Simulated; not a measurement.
# One crystal, many levels of theory: SnSe2 (P-3m1)

Wanted: a ladder of band gaps for SnSe2 (P-3m1), from density functionals to G0W0.

Calculated with an electronic-structure code; density functionals, hybrids and G0W0, plane waves, PAW.

**The experiments to reproduce.**

- Gap 1.21 ± 0.04 eV: quasiparticle gap from STS band edges on large flat area; scanning tunneling spectroscopy, log dI/dV edge fit; 77.6 K; bulk crystal (n-type SnSe2 region of partially converted crystal) (“Lateral heterostructures formed by thermally converting n-type SnSe2 to p-type SnSe”, 2018, arxiv:1804.01202).

- Gap 1 eV: indirect gap from optical absorption (approximate); optical absorption; bulk crystal (quoted in “Lateral heterostructures formed by thermally converting n-type SnSe2 to p-type SnSe”, 2018, arxiv:1804.01202).

- Gap 1.207 eV: direct band-edge excitonic transition; piezoreflectance; 300 K; bulk crystal (CVT-grown single crystal) (“Temperature Dependent Excitonic Transition Energy and Enhanced Electron-Phonon Coupling in Layered Ternary SnS2-xSex Semiconductors with Fully Tunable Stoichiometry”, 2021, pmc:8069899).

Most raw output is cut from this account.

In doubt: masses and optical values from hybrid runs of this build are listed as unsure (step 9), which bears on the screening that GW takes from such a start.

## 1. The structure

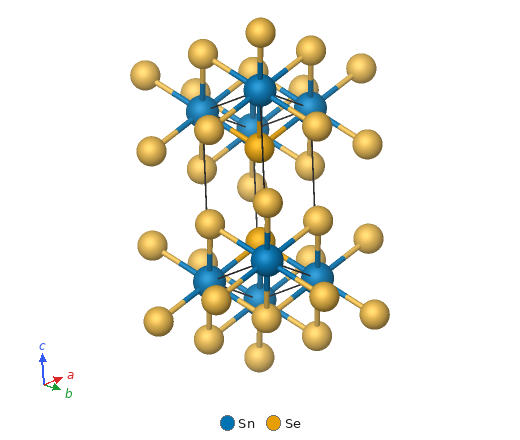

Start, viewed from a free direction; tin blue, selenium orange. Some periodic images of atoms are drawn too.

Geometry: measured cell, ions relaxed with PBE. The runs that relaxed it are not among those shown.

The logs state that the PAW files were generated under PBE.

## 2. LDA on the 12×12×4 mesh

This step: DFT, LDA, plane waves, PAW; PAW set soft_1.

input.yaml

```yaml
crystal:
  lattice:
    - [3.811, 0.0, 0.0]
    - [-1.9055, 3.3004228138, 0.0]
    - [0.0, 0.0, 6.136]
  atoms:
    - { symbol: Sn, position: [0.0, 0.0, 0.0] }
    - { symbol: Se, position: [0.3333333333, 0.6666666667, 0.2614399677] }
    - { symbol: Se, position: [0.6666666667, 0.3333333333, 0.7385600323] }
kpoints:
  mp_grid: { grid: [12, 12, 4] }
  band_path:
    path:
      - [0.0, 0.0, 0.0]
      - [0.5, 0.0, 0.0]
      - [0.33333333, 0.33333333, 0.0]
      - [0.0, 0.0, 0.5]
      - [0.5, 0.0, 0.5]
      - [0.33333333, 0.33333333, 0.5]
      - [0.0833333333, 0.0833333333, 0.0]
      - [0.5, 0.0, 0.35]
    npoints: 1
hamiltonian:
  xc: lda
  pseudopotentials: { kind: paw, paw: { folder: soft_1 }, xc_functional: pbe }
scf:
  occupations: { method: fixed }
  n_extra_bands: 5
output:
  eigenvalues: true
  forces: true
  stress: true
```

Command:

```bash
$ dft run input.yaml --threads 3 --pin off --max-ram 92160MiB --backend cuda --events-out ev --progress --plain --runs-dir out --devices 1 --max-vram 13GiB
```

It took 8.6 s on 1 × NVIDIA H100 80GB HBM3 (shared by 6 runs) with 3 threads of AMD EPYC 7R13 (Zen 3), shared host; peak memory 0.92 GiB; 6 s of CPU time.

Numbers from this step:

* pressure: -1.978 GPa
* gap: 0.3886 eV
* valence top at: k = (0.083, 0.083, 0.000)
* conduction bottom at: k = (0.500, 0.000, 0.350)
* least direct gap: 0.8852 eV

Over mesh and listed points the gap is 0.389 eV, from k = (0.083, 0.083, 0.000) to k = (0.500, 0.000, 0.350). The least direct gap found is 0.885 eV, at k = Γ. On the 12×12×4 mesh alone the same run gives 0.486 eV, so that mesh misses an edge of LDA: 0.486 − 0.389 = +0.097 eV.

## 3. PBEsol on the 12×12×4 mesh

This step: DFT, PBEsol, plane waves, PAW; PAW set soft_1.

input.yaml: that of step 2 with these lines changed.

```diff
@@ -23,3 +23,3 @@
 hamiltonian:
-  xc: lda
+  xc: pbesol
   pseudopotentials: { kind: paw, paw: { folder: soft_1 }, xc_functional: pbe }
```

Run time: 10 s. Hardware: 1 × NVIDIA H100 80GB HBM3 (shared by 6 runs) with 3 threads; peak memory 0.93 GiB.

This step gave:

```yaml
pressure: -0.3334 GPa
gap: 0.4578 eV
valence_top_at: k = (0.083, 0.083, 0.000)
conduction_bottom_at: k = (0.500, 0.000, 0.350)
least_direct_gap: 1.001 eV
```

Over mesh and listed points the gap is 0.458 eV, from k = (0.083, 0.083, 0.000) to k = (0.500, 0.000, 0.350). The least direct gap found is 1.001 eV, at k = Γ. On the 12×12×4 mesh alone the same run gives 0.552 eV, so that mesh misses an edge of PBEsol: 0.552 − 0.458 = +0.094 eV. PBEsol against LDA: 0.458 − 0.389 = +0.069 eV, with the same mesh, files and cutoff, and both edges at the same k points.

## 4. PBE on the 12×12×4 mesh

Levels along a band path and on the mesh show where this functional puts the band edges.

This step: DFT, PBE, plane waves, PAW; PAW set soft_1.

input.yaml

```yaml
crystal:
  lattice:
    - [3.811, 0.0, 0.0]
    - [-1.9055, 3.3004228138, 0.0]
    - [0.0, 0.0, 6.136]
  atoms:
    - { symbol: Sn, position: [0.0, 0.0, 0.0] }
    - { symbol: Se, position: [0.3333333333, 0.6666666667, 0.2614399677] }
    - { symbol: Se, position: [0.6666666667, 0.3333333333, 0.7385600323] }
kpoints:
  mp_grid: { grid: [12, 12, 4] }
  band_path:
    path:
      - [[0.0, 0.0, 0.0], [0.5, 0.0, 0.0], [0.33333333, 0.33333333, 0.0], [0.0, 0.0, 0.0], [0.0, 0.0, 0.5], [0.5, 0.0, 0.5], [0.33333333, 0.33333333, 0.5], [0.0, 0.0, 0.5]]
      - [[0.5, 0.0, 0.5], [0.5, 0.0, 0.0]]
      - [[0.33333333, 0.33333333, 0.5], [0.33333333, 0.33333333, 0.0]]
    npoints: 10
hamiltonian:
  xc: pbe
  pseudopotentials: { kind: paw, paw: { folder: soft_1 } }
scf:
  occupations: { method: fermi_dirac, width: 0.02 }
  n_extra_bands: 5
output:
  eigenvalues: true
  forces: true
  stress: true
  write_density: true
  write_potential: true
  elf: true
  volumetric_format: npy
```

Elapsed: 12 s, on 1 × NVIDIA H100 80GB HBM3 (shared by 6 runs) with 3 threads; peak memory 0.98 GiB.

Numbers from this step:

```
pressure             : 2.669 GPa
gap                  : 0.5293 eV
valence top at       : k = (0.083, 0.083, 0.000)
conduction bottom at : k = (0.500, 0.000, 0.350)
least direct gap     : 1.092 eV
```

Over mesh and path the gap is 0.529 eV, from k = (0.083, 0.083, 0.000) to k = (0.500, 0.000, 0.350). The least direct gap found is 1.092 eV, at k = Γ. PBE against PBEsol: 0.529 − 0.458 = +0.071 eV, with the same mesh, files and cutoff, and both edges at the same k points.

## 5. PBE+SOC on the 12×12×4 mesh

This run has two-component orbitals with spin-orbit coupling.

This step: DFT, PBE with spin-orbit coupling, plane waves, PAW; PAW set soft_1.

input.yaml

```yaml
crystal:
  lattice:
    - [3.811, 0.0, 0.0]
    - [-1.9055, 3.3004228138, 0.0]
    - [0.0, 0.0, 6.136]
  atoms:
    - { symbol: Sn, position: [0.0, 0.0, 0.0] }
    - { symbol: Se, position: [0.3333333333, 0.6666666667, 0.2614399677] }
    - { symbol: Se, position: [0.6666666667, 0.3333333333, 0.7385600323] }
kpoints:
  mp_grid: { grid: [12, 12, 4] }
  band_path:
    path:
      - [0.0, 0.0, 0.0]
      - [0.5, 0.0, 0.0]
      - [0.33333333, 0.33333333, 0.0]
      - [0.0, 0.0, 0.5]
      - [0.5, 0.0, 0.5]
      - [0.33333333, 0.33333333, 0.5]
      - [0.0833333333, 0.0833333333, 0.0]
      - [0.5, 0.0, 0.35]
    npoints: 1
hamiltonian:
  xc: pbe
  pseudopotentials: { kind: paw_fr, paw: { folder: soft_1 } }
scf:
  occupations: { method: fermi_dirac, width: 0.02 }
  n_extra_bands: 10
magnetization:
  noncollinear: true
  spin_orbit: true
output:
  eigenvalues: true
  forces: true
  stress: true
```

Run time: 13 s. Hardware: 1 × NVIDIA H100 80GB HBM3 (shared by 6 runs) with 3 threads; peak memory 1.1 GiB; 14 s of CPU time.

This step gave:

```
pressure             : 2.705 GPa
gap                  : 0.5124 eV
valence top at       : k = (0.083, 0.083, 0.000)
conduction bottom at : k = (0.500, 0.000, 0.350)
least direct gap     : 1.022 eV
```

Over mesh and listed points the gap is 0.512 eV, from k = (0.083, 0.083, 0.000) to k = (0.500, 0.000, 0.350). The least direct gap found is 1.022 eV, at k = Γ. PBE+SOC against PBE: 0.512 − 0.529 = −0.017 eV, with the same mesh, set of files (read in its fully relativistic form for the spin-orbit run) and cutoff, and both edges at the same k points. The spin-orbit run sees mesh and listed points alone, so its gap is an upper bound: the coupling can move an edge off these points, and the change over the zone, its sign included where it is small, is not known.

## 6. HSE06 on the 6×6×2 mesh

HSE06 mixes in a quarter of exact exchange at short range.

This step: DFT, HSE06, plane waves, PAW; PAW set soft_1.

input.yaml: that of step 5 with these lines changed.

```diff
@@ -10,3 +10,3 @@
 kpoints:
-  mp_grid: { grid: [12, 12, 4] }
+  mp_grid: { grid: [6, 6, 2] }
   band_path:
@@ -23,13 +23,8 @@
 hamiltonian:
-  xc: pbe
-  pseudopotentials: { kind: paw_fr, paw: { folder: soft_1 } }
+  xc: hse06
+  pseudopotentials: { kind: paw, paw: { folder: soft_1 } }
 scf:
-  occupations: { method: fermi_dirac, width: 0.02 }
-  n_extra_bands: 10
-magnetization:
-  noncollinear: true
-  spin_orbit: true
+  occupations: { method: fixed }
+  n_extra_bands: 5
 output:
   eigenvalues: true
-  forces: true
-  stress: true
```

The job ended after 21 s (1 × NVIDIA H100 80GB HBM3 (shared by 6 runs) with 3 threads; peak memory 1.2 GiB; 22 s of CPU time).

Numbers from this step:

```yaml
gap: 1.166 eV
valence_top_at: k = (0.083, 0.083, 0.000)
conduction_bottom_at: k = (0.500, 0.000, 0.350)
least_direct_gap: 1.870 eV
exact_exchange_fraction: 0.25
```

Over mesh and listed points the gap is 1.166 eV, from k = (0.083, 0.083, 0.000) to k = (0.500, 0.000, 0.350). The least direct gap found is 1.870 eV, at k = Γ. On the 6×6×2 mesh alone the same run gives 1.311 eV, so that mesh misses an edge of HSE06: 1.311 − 1.166 = +0.145 eV. HSE06 against PBE: 1.166 − 0.529 = +0.637 eV. The runs also differ in mesh (12×12×4 and 6×6×2), so how much of this comes from the functional alone is not known.

## 7. PBE0 on the 6×6×2 mesh

PBE0 mixes in a quarter of exact exchange at all distances.

This step: DFT, PBE0, plane waves, PAW; PAW set soft_1.

input.yaml: that of step 6 with these lines changed.

```diff
@@ -23,3 +23,3 @@
 hamiltonian:
-  xc: hse06
+  xc: pbe0
   pseudopotentials: { kind: paw, paw: { folder: soft_1 } }
@@ -30 +30,5 @@
   eigenvalues: true
+  write_density: true
+  write_potential: true
+  elf: true
+  volumetric_format: npy
```

The job ended after 25 s (1 × NVIDIA H100 80GB HBM3 (shared by 6 runs) with 3 threads; peak memory 1.2 GiB; 23 s of CPU time).

This step gave:

| Quantity | Value |
| --- | --- |
| gap | 1.793 eV |
| valence top at | k = (0.083, 0.083, 0.000) |
| conduction bottom at | k = (0.500, 0.000, 0.350) |
| least direct gap | 2.516 eV |
| exact-exchange fraction | 0.25 |

Over mesh and listed points the gap is 1.793 eV, from k = (0.083, 0.083, 0.000) to k = (0.500, 0.000, 0.350). The least direct gap found is 2.516 eV, at k = Γ. On the 6×6×2 mesh alone the same run gives 1.959 eV, so that mesh misses an edge of PBE0: 1.959 − 1.793 = +0.166 eV. PBE0 against HSE06: 1.793 − 1.166 = +0.627 eV, with the same mesh, files and cutoff, and both edges at the same k points.

## 8. G0W0@PBE, 6×6×4 mesh, 495 empty bands, screening to 200 eV, PAW set soft_1 files

G0W0 replaces the xc potential by a self-energy built once from the orbitals of the start. Levels are corrected in the window of bands that the input names, at points of the mesh.

This step: G0W0 on PBE, plane waves, PAW; PAW set soft_1.

input.yaml

```yaml
crystal:
  lattice:
    - [3.811, 0.0, 0.0]
    - [-1.9055, 3.3004228138, 0.0]
    - [0.0, 0.0, 6.136]
  atoms:
    - { symbol: Sn, position: [0.0, 0.0, 0.0] }
    - { symbol: Se, position: [0.3333333333, 0.6666666667, 0.2614399677] }
    - { symbol: Se, position: [0.6666666667, 0.3333333333, 0.7385600323] }
kpoints:
  mp_grid: { grid: [6, 6, 4] }
hamiltonian:
  xc: pbe
  pseudopotentials: { kind: paw, paw: { folder: soft_1 } }
scf:
  occupations: { method: fixed }
gw:
  n_empty_bands: 495
  ecut_chi: 200.0
  qp_bands: [v2, c2]
  qp_kpoints: band_edges
  screening: { model: contour_deformation }
```

Run time: 52 s. Hardware: 1 × NVIDIA H100 80GB HBM3 (shared by 6 runs) with 3 threads; peak memory 2.6 GiB; 78 s of CPU time.

This step gave:

```
bands summed                                    : 518
RPA ε∞ on this mesh (eigenvalues)               : 11.01, 14.42, 14.42
plane waves in the screening matrix             : 525
G0W0 gap over the corrected points              : 1.164 eV
k of the valence top                            : 0, 0.1667, -0.25
k of the conduction bottom                      : 0, -0.5, -0.5
starting gap on the mesh                        : 0.7024 eV
Z at the valence top                            : 0.7287
Z at the conduction bottom                      : 0.7522
least direct G0W0 gap over the corrected points : 1.651 eV
```

Over 19 of 24 irreducible mesh points the G0W0 gap is 1.164 eV, from k = (0.000, 0.167, -0.250) to k = (0.000, -0.500, -0.500). The PBE gap of this run on the mesh is 0.702 eV. The two states that bound the G0W0 gap lie that far apart at the start, so the correction of the gap is 1.164 − 0.702 = +0.462 eV.

## 9. G0W0@HSE06, 6×6×4 mesh, 230 empty bands, screening to 120 eV, PAW set soft_1 files

This step: G0W0 on HSE06, plane waves, PAW; PAW set soft_1.

input.yaml: that of step 8 with these lines changed.

```diff
@@ -12,3 +12,3 @@
 hamiltonian:
-  xc: pbe
+  xc: hse06
   pseudopotentials: { kind: paw, paw: { folder: soft_1 } }
@@ -17,4 +17,4 @@
 gw:
-  n_empty_bands: 495
-  ecut_chi: 200.0
+  n_empty_bands: 230
+  ecut_chi: 120
   qp_bands: [v2, c2]
```

Elapsed: 67 s, on 1 × NVIDIA H100 80GB HBM3 (shared by 6 runs) with 3 threads; peak memory 1.9 GiB.

Numbers from this step:

- bands summed: 253
- RPA ε∞ on this mesh (eigenvalues): 7.189, 9.496, 9.496
- plane waves in the screening matrix: 245
- G0W0 gap over the corrected points: 1.486 eV
- k of the valence top: 0, 0.1667, -0.25
- k of the conduction bottom: 0, -0.5, -0.5
- starting gap on the mesh: 1.302 eV
- Z at the valence top: 0.7656
- Z at the conduction bottom: 0.7884
- least direct G0W0 gap over the corrected points: 2.030 eV

Over 19 of 24 irreducible mesh points the G0W0 gap is 1.486 eV, from k = (0.000, 0.167, -0.250) to k = (0.000, -0.500, -0.500). The HSE06 gap of this run on the mesh is 1.302 eV. The two states that bound the G0W0 gap lie that far apart at the start, so the correction of the gap is 1.486 − 1.302 = +0.184 eV. G0W0@HSE06 against G0W0@PBE with 253 bands (a further run, in the table below): 1.486 − 1.168 = +0.318 eV, with the same mesh, files and cutoffs, and both edges at the same k points.

## 10. G0W0@PBEsol, 6×6×4 mesh, 230 empty bands, screening to 120 eV, PAW set soft_1 files

This step: G0W0 on PBEsol, plane waves, PAW; PAW set soft_1.

input.yaml: that of step 9 with these lines changed.

```diff
@@ -12,4 +12,4 @@
 hamiltonian:
-  xc: hse06
-  pseudopotentials: { kind: paw, paw: { folder: soft_1 } }
+  xc: pbesol
+  pseudopotentials: { kind: paw, paw: { folder: soft_1 }, xc_functional: pbe }
 scf:
```

Run time: 35 s. Hardware: 1 × NVIDIA H100 80GB HBM3 (shared by 6 runs) with 3 threads; peak memory 1.5 GiB; 55 s of CPU time.

This step gave:

| Item | Value |
| --- | --- |
| bands summed | 253 |
| RPA ε∞ on this mesh (eigenvalues) | 12.05, 15.62, 15.62 |
| plane waves in the screening matrix | 245 |
| G0W0 gap over the corrected points | 1.134 eV |
| k of the valence top | 0, 0.1667, -0.25 |
| k of the conduction bottom | 0, -0.5, -0.5 |
| starting gap on the mesh | 0.6412 eV |
| Z at the valence top | 0.7275 |
| Z at the conduction bottom | 0.7506 |
| least direct G0W0 gap over the corrected points | 1.639 eV |

Over 19 of 24 irreducible mesh points the G0W0 gap is 1.134 eV, from k = (0.000, 0.167, -0.250) to k = (0.000, -0.500, -0.500). The PBEsol gap of this run on the mesh is 0.641 eV. The two states that bound the G0W0 gap lie that far apart at the start, so the correction of the gap is 1.134 − 0.641 = +0.493 eV. G0W0@PBEsol against G0W0@HSE06 with 253 bands: 1.134 − 1.486 = −0.352 eV, with the same mesh, files and cutoffs, and both edges at the same k points.

[end of part 1 of 2]

[Paths, hosts, dates, memory and timing lines, banners, echoed tables and standing remarks are left out of the program output.]

[Logs are printed without paths, hosts, clocks, repeated set-up lines and the standing remarks that a program may print on its own settings, such as how far it seeks lower states.]

[Runs of the session that timed out or met a known fault of the program may be left out.]

[Cells called generated may have been cut or substituted from an entry of the Crystallography Open Database or the Materials Project.]

[Hosts, paths, dates, database ids (printed as entryN), source tags and the programs' standing remarks are cut or masked in the printed files.]

[Where an RPA ε∞ is given, it is that of the G0W0 mesh and is not shown converged in it. Names of k-points follow the symmetry that the program found, which can be lower than the space group named. Band edges on a path are those of the sampled points; other points can move an edge, and change direct to indirect where valleys lie close.]

[Hybrid gaps are those of their k-mesh and are not shown converged in it.]
